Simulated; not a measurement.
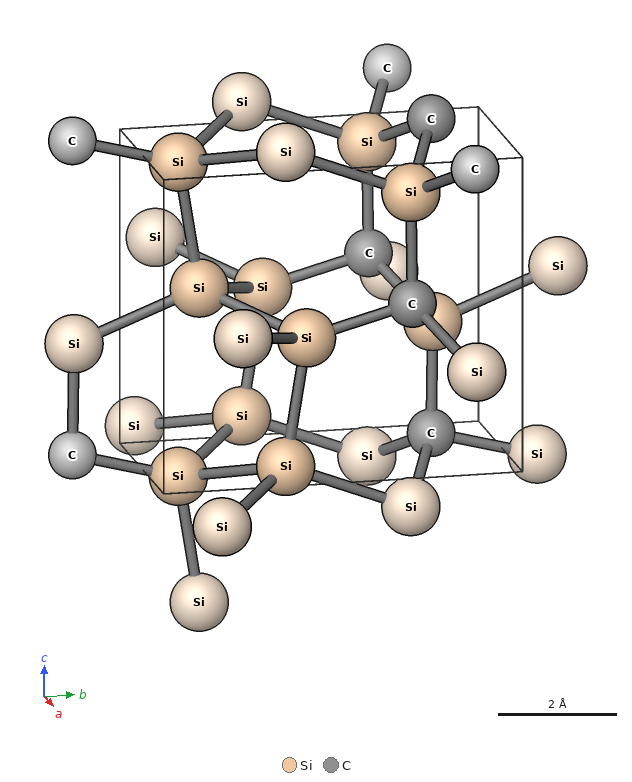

Fig. 1: The structure as given in the input (ball-and-stick view of the cell of the calculation, set on other vectors, seen slightly off an axis; neighbours outside the cell are drawn fainter). Near neighbours in the crystal (not all of them lie inside the picture): Si has 3 C at 1.97 to 1.99 Å and 1 Si at 2.35 Å; Si has 1 C at 1.92 Å and 3 Si at 2.28 to 2.30 Å; C has 4 Si at 1.92 to 1.99 Å; Si has 4 Si at 2.28 to 2.35 Å.

**Single-point calculation, with input and output: Si3C**

The run: single-point calculation of Si3C (Pmn2₁, 8 atoms in the cell). Method and program: DFT, PBE, plane waves, PAW, no spin polarisation.

The structure derives from a Materials Project entry.

The input:
```yaml
crystal:
  lattice:
    - [-1.6598600364, -2.8749619165, 0.0]
    - [0.0, 0.0, -5.5663970715]
    - [5.4452538764, -3.1438187913, 0.0]
  atoms:
    - { symbol: Si, position: [0.0, 0.9109383446, 0.311104621] }
    - { symbol: Si, position: [0.5, 0.9684031679, 0.8979976577] }
    - { symbol: Si, position: [0.0, 0.4684031679, 0.6020023423] }
    - { symbol: Si, position: [0.5, 0.4109383446, 0.188895379] }
    - { symbol: C, position: [0.0, 0.5570563124, 0.3066911884] }
    - { symbol: Si, position: [0.5, 0.5636021752, 0.8397584384] }
    - { symbol: Si, position: [0.0, 0.0636021752, 0.6602415616] }
    - { symbol: C, position: [0.5, 0.0570563124, 0.1933088116] }
basis:
  ecutwfc: "400 eV"
kpoints:
  mp_grid: { grid: [12, 8, 8] }
hamiltonian:
  xc: pbe
scf:
  occupations: { method: gaussian, width: 0.01 }
  mixing: { algorithm: broyden, beta: 0.7, ndim: 4 }
output:
  forces: true
  eigenvalues: true
  stress: true
```

Machine: 1 thread of Intel Xeon @ 2.90GHz (Ice Lake), 192 GiB of memory available, shared host.

Launched with:
```bash
dft run input.yaml --threads 1 --pin off --max-ram 2560MiB --backend cpu --events-out ev --progress --plain --runs-dir out
```

The program's output:
```
Warning: basis.ecutwfc = 400 eV is below the records' recommended 420 eV, and the density's cutoff is lower with it unless basis.ecutrho_ratio is high enough to keep the records' density cutoff: compare with a run at a higher cutoff
Engine: dft, x86_64-unknown-linux-gnu
Pseudopotentials: kind: paw
Pseudopotential: Si, paw, valence charge 4, recommended cutoff 420 eV (normal), Si.paw
Pseudopotential: C, paw, valence charge 4, recommended cutoff 420 eV (normal), C.paw
Functional definition: PBE
  parameter kappa = 0.804
  parameter beta = 0.06672455060314922
  exchange = pbe_x(kappa = kappa, mu = beta*pi^2/3)
  correlation = pbe_c(beta = beta)
Crystal: 8 atoms, lattice volume = 116.189 Å³
Basis set: ecut = 400 eV, 2137 PW (Γ), exchange–correlation on 48×80×90 points (8 copies of the dense FFT grid, shifted against one another)
Bands: 24, of which v1, the nominal top of the filled ones, is band 16 counted from 1 (15 counted from 0)
Symmetry: 4 space group operations
Space group: Pmn21 (ITA 31), of the structure as read, at distance tolerance 4.9e-5 Å
k-points: 175 of 768 (time reversal used)
Non-local potential: Si, projectors of the file, l = 0: 2, l = 1: 2, l = 2: 2
Non-local potential: C, projectors of the file, l = 0: 2, l = 1: 2, l = 2: 1
PAW form: soft (Blöchl's): semilocal exchange-correlation on the pseudo side does not see the compensation charge
PAW one-centre angular grid: Si, 110 points (default); XC on 64 Gauss nodes
PAW one-centre angular grid: C, 110 points (default); XC on 64 Gauss nodes
Initial density: superposition of atomic densities (neutral atoms: chi_scale 0, normalization atom), corrected by the library's trained network
Initial wavefunctions: pseudopotential atomic-orbital guess
Functional: x = pbe(κ = 0.804, μ = 0.2195149727645171), c = pbe(β = 0.06672455060314922)
SCF iter   1: F=—  HF=-4314.916806 eV  |F-HF|=—  |Δ(HF+E_count)|=         —  Δρ=3.68e-3  dr2=1.73e-2  ethr=1.77e-3  ⟨swp⟩=6.8  Hψ=24726  notcnv=0
preconditioner: auto → Resta (q_TF=auto, 2.201 Å⁻¹)  ε∞=5.4  [insulator: Δε(μ)=0.025 eV  Ē_g=9.266 eV  σ=0.010 eV  W_gap=0.65  n_scr=16 (ndim 4)  ℏωp=19.5 eV  f_vac=0.000  D(μ)=0.93/eV (n_scr^D=4)  ε∞_Penn≈5.4]
SCF iter   2: F=—  HF=-4314.914867 eV  |F-HF|=—  |Δ(HF+E_count)|=   1.94e-3  Δρ=1.48e-3  dr2=2.51e-3  ethr=5.41e-5  ⟨swp⟩=2.4  Hψ=8608  notcnv=0  defer=490  κ⁻¹=1.0e0(r=1)
SCF iter   3: F=—  HF=-4314.914576 eV  |F-HF|=—  |Δ(HF+E_count)|=   2.91e-4  Δρ=5.44e-4  dr2=3.80e-4  ethr=7.84e-6  ⟨swp⟩=2.4  Hψ=7082  notcnv=0  defer=315  κ⁻¹=6.7e-2(r=2)
automatic band count: iteration 3 solves 23 bands in place of 24: the levels show a gap, and the empty bands left out lie too high to hold charge; the band table lists the bands solved (type scf.n_extra_bands for more)
SCF iter   4: F=—  HF=-4314.914568 eV  |F-HF|=—  |Δ(HF+E_count)|=   7.91e-6  Δρ=9.03e-5  dr2=1.19e-5  ethr=1.19e-6  ⟨swp⟩=2.5  Hψ=6512  notcnv=0  defer=315  κ⁻¹=1.9e-3(r=3)
SCF iter   5: F=—  HF=-4314.914573 eV  |F-HF|=—  |Δ(HF+E_count)|=   4.07e-6  Δρ=2.94e-5  dr2=9.79e-7  ethr=3.72e-8  ⟨swp⟩=2.4  Hψ=6443  notcnv=0  defer=315  κ⁻¹=9.9e-5(r=4)
SCF iter   6: F=-4314.914573 eV  HF=-4314.914573 eV  |F-HF|=3.49e-8  |Δ(HF+E_count)|=   6.94e-7  Δρ=6.10e-6  dr2=4.29e-8  ethr=3.13e-10  ⟨swp⟩=9.0  Hψ=19417  notcnv=0
SCF 1 converged in 6 iterations: F = -4314.914573 eV  dr2 = 4.29e-8
  greatest PAW one-centre occupation: 0.646 electrons in one spin orbital (limit 2), on the Si atom at site 6 (counted from 0), in its partial waves of l = 0
SCF converged after 6 iterations
Stability not checked: this state was not tested for a lower state beside it, because the mixer in use, unlike msr1, does not test its closes by its own steps (another_mixer; see scf.mixing.algorithm and scf.lower_state_search)
Free energy (F): -4314.914573 eV
Harris-Foulkes:  -4314.914573 eV  (|F-HF|=3.49e-8)
Internal energy: -4314.914526 eV  (E = F + TS)
E sigma→0 (E₀):  -4314.914549 eV
Entropy (-TS):   -0.000048 eV (-0.006 meV/atom)
Fermi energy:    9.017053 eV
--- Per-component energies (eV) ---
  E_band       = 74.332179
  E_kinetic    = 425.501540
  E_local      = -354.645954  (includes V_loc(G=0)·N_el)
  E_nonlocal   = 206.960859
  E_hartree    = 113.571654
  E_xc         = -430.074737
  E_vxc        = -403.556168  (∫ρ·V_xc dr)
  E_paw        = -3274.253669  (= ΣΔE_a)
  E_vpaw       = -27.071397  (= ΣTr[D̂ρ^β])
  E_aug_tail   = 0.000076  (compensation charges beyond the density's cutoff)
  E_ewald      = -1001.974295
  E_smearing   = -0.000048  (= −TS)
  E_closure    = 0.000000  (closes the sum)
  Σ components = -4314.914573   (vs F -4314.914573, Δ=0.00e0)
--- Forces (eV/Å), atoms counted from 1 ---
  atom   1  Si    -0.00756215     0.00436601     0.01135665
  atom   2  Si     0.01370832    -0.00791450    -0.01116448
  atom   3  Si    -0.01370832     0.00791450    -0.01116448
  atom   4  Si     0.00756215    -0.00436601     0.01135665
  atom   5  C     -0.00127791     0.00073780    -0.00100611
  atom   6  Si     0.00331929    -0.00191639     0.00080951
  atom   7  Si    -0.00331929     0.00191639     0.00080951
  atom   8  C      0.00127791    -0.00073780    -0.00100611
  max |Σ_I F_I| component: 8.87e-6 eV/Å
--- Stress (GPa, compression-positive) ---
        0.001794      -0.027444       0.000000
       -0.027444      -0.029896       0.000000
        0.000000       0.000000      -0.106977
  P = ⅓ Tr σ = -0.0450 GPa (-0.450 kbar)
--- Band table (eV; the first three rows and the last of 175) ---
  k-point 0: bands = ["-6.4312", "-4.0891", "-2.8857", "-0.9777", "-0.2214", "0.4323", "1.7180", "3.0850", "4.3343", "4.3895", "5.9026", "6.2542", "7.1991", "7.3736", "8.2145", "9.1008", "10.3679", "10.4930", "10.6319", "11.8165", "11.9381", "12.4241", "12.5590"]
  k-point 1: bands = ["-6.4074", "-4.1296", "-2.9821", "-0.8052", "-0.1492", "0.2303", "2.0510", "2.8964", "4.3978", "4.5587", "5.7281", "5.9020", "7.1083", "7.3778", "8.1626", "9.3068", "10.4068", "10.4497", "10.8421", "11.6164", "12.0820", "12.4605", "12.6801"]
  k-point 2: bands = ["-6.3454", "-4.2503", "-3.1286", "-0.5582", "-0.2163", "0.3300", "2.5581", "2.7510", "4.4187", "4.5548", "5.2209", "5.9007", "6.5608", "7.3666", "8.0467", "9.6944", "10.3505", "10.6872", "10.7999", "11.7304", "12.4512", "12.4523", "12.7114"]
  k-point 174: bands = ["-3.9622", "-3.9622", "-1.0170", "-1.0170", "0.2597", "0.2597", "0.8193", "0.8193", "4.4651", "4.4651", "4.6884", "4.6884", "5.8550", "5.8550", "6.9231", "6.9231", "8.7303", "8.7303", "10.2239", "10.2239", "10.8440", "10.8440", "11.2148"]
```

Key numbers:

| quantity | value |
| --- | --- |
| outcome | converged |
| space group (tolerance 0.01 Å) | Pmn2₁ (31) |
| electrons treated | 32 |
| free energy | −4314.9146 eV |
| Fermi energy | 9.017 eV |
| gap on the k-point mesh | none (metallic) |
| pressure | −0.05 GPa |
| largest force (length of the vector) | 0.019 eV/Å |
| wall time | 33 s |
| peak memory | 0.67 GiB |

Settings chosen away from the usual ones: scf.mixing.algorithm set to broyden; scf.mixing.beta set to 0.7; scf.mixing.ndim set to 4; basis.ecutwfc set to 400 eV (from 420). These settings are looser than, or depart from, a standard set-up, so the numbers are not reference values for this system. Warnings of the run: the cutoff is below the recommended one.
